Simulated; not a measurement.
**Run report: CH$_{6}$ClNSi, single-point calculation**

The run: single-point calculation of CH$_{6}$ClNSi. Method and program: RKS PBE0-D4/def2-TZVPP.

The geometry is the product side of a reaction. The reaction was set up to form Si1–H3 and Si1–N4 and to break H3–N4 (atoms counted from 1 in the order of the input); sticks are drawn by distance alone. The geometry comes from this level: PBE0-D4/def2-TZVP.

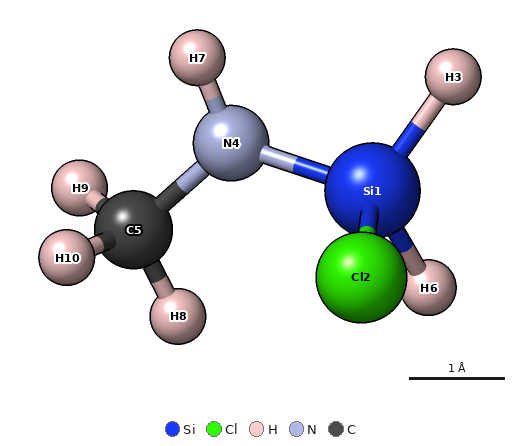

**Figure 1.** The structure as given in the input (ball-and-stick view, seen at a tilt; atoms are numbered from 1 in the order of the input).

The input
```yaml
crystal:
  periodic: [false, false, false]
  atoms:
    - {symbol: Si, position_ang: [-0.663392, 0.095722, -1.202975]}
    - {symbol: Cl, position_ang: [0.880127, -0.102279, -2.575039]}
    - {symbol: H, position_ang: [-1.558818, 1.148105, -1.729670]}
    - {symbol: N, position_ang: [-0.175832, 0.549426, 0.358045]}
    - {symbol: C, position_ang: [0.571867, -0.310791, 1.253545]}
    - {symbol: H, position_ang: [-1.290126, -1.242765, -1.136105]}
    - {symbol: H, position_ang: [-0.048737, 1.532568, 0.541850]}
    - {symbol: H, position_ang: [0.312170, -1.353654, 1.056729]}
    - {symbol: H, position_ang: [0.315348, -0.103106, 2.295743]}
    - {symbol: H, position_ang: [1.657293, -0.213125, 1.137876]}
basis:
  gaussian: {orbitals: def2-TZVPP}
hamiltonian: {xc: pbe0, dispersion: d4}
output: {orbitals: {seedname: orbitals}}
```

Command:
```bash
dft run in.yaml --threads 4 --pin off --events-out ev --progress --plain --max-ram 9574MiB
```

The program's output
```
Functional definition: PBE0
  name "PBE0"
  cite "Adamo & Barone, J. Chem. Phys. 110, 6158 (1999) doi:10.1063/1.478522"
  cite "Perdew, Burke & Ernzerhof, Phys. Rev. Lett. 77, 3865 (1996) doi:10.1103/PhysRevLett.77.3865"
  parent pbe
  parameter a = 0.25
  parameter kappa = 0.804
  parameter beta = 0.06672455060314922
  exchange = (1 - a)*pbe_x(kappa = kappa, mu = beta*pi^2/3) + a*exact_x
  correlation = pbe_c(beta = beta)
1305 factors; their error is unknown
mean field evaluation 1: about -23011.4113 eV, gradient 5.8e1 eV
mean field evaluation 2: about -23001.8144 eV, gradient 8.5e1 eV
mean field evaluation 4: about -23018.1921 eV, gradient 4.0e0 eV
mean field evaluation 8: about -23018.2237 eV, gradient 3.8e-2 eV
mean field evaluation 16: about -23018.2697 eV, gradient 3.2e-5 eV
mean field -23018.26966247 eV, -845.9058077520 hartree, gradient 3.2e-5 eV, S^2 0.000000; 0 other end points of the search recorded, 0 dependent functions left out
reference -23018.26969463 eV, -845.9058089340 hartree; 25, 25 occupied and 205, 205 virtual orbitals, 1305 factors
Total energy: -23018.44510845 eV, -845.9122552732 hartree
```

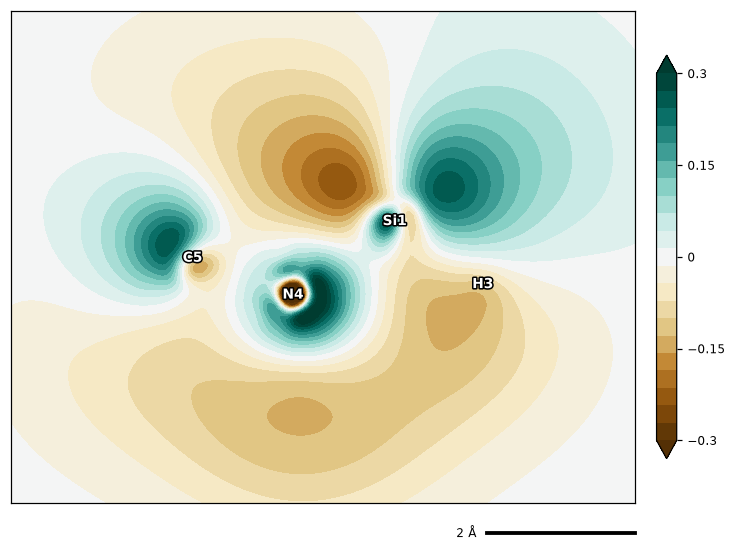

**Figure 2.** The LUMO on the plane of atoms Si1, N4 and C5 (values in Å⁻³ᐟ²; the overall sign is arbitrary). By Hirshfeld shares it lies mainly on Si1 (35 %), H7 (15 %) and N4 (10 %). Its energy is 0.54 eV.

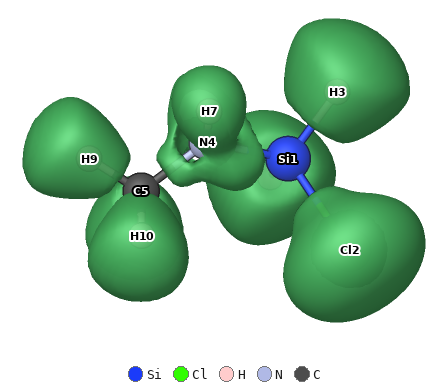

**Figure 3.** Isosurface of the electron localisation function at 0.75 (green), seen at a tilt. Only the valence region is drawn (cores and ρ < 0.01 e/Å³ removed). Values along some short contacts: Si–N (1.70 Å): the ELF peaks at about 0.90 between the atoms, which marks a shared but strongly polarised pair.

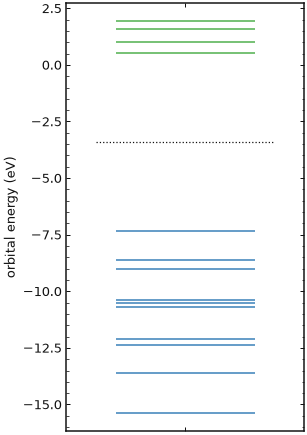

**Figure 4.** Orbital energies near the frontier; the dotted line parts filled from empty levels, and levels within 0.02 eV of each other stand side by side. Highest filled −7.33 eV, lowest empty 0.54 eV, 7.87 eV apart.

Summary

- outcome: converged
- total energy: −23018.4451 eV
- mean-field energy: −23018.2697 eV
- dispersion energy: −0.1754 eV
- SCF solution under orbital rotations: stable
- HOMO: −7.33 eV
- LUMO: 0.54 eV
- hardware: 4 threads of Arm Neoverse V1, 23 GiB of memory available, shared host
- wall time: 2.5 s (CPU time 9.2 s)
- peak memory: 0.53 GiB
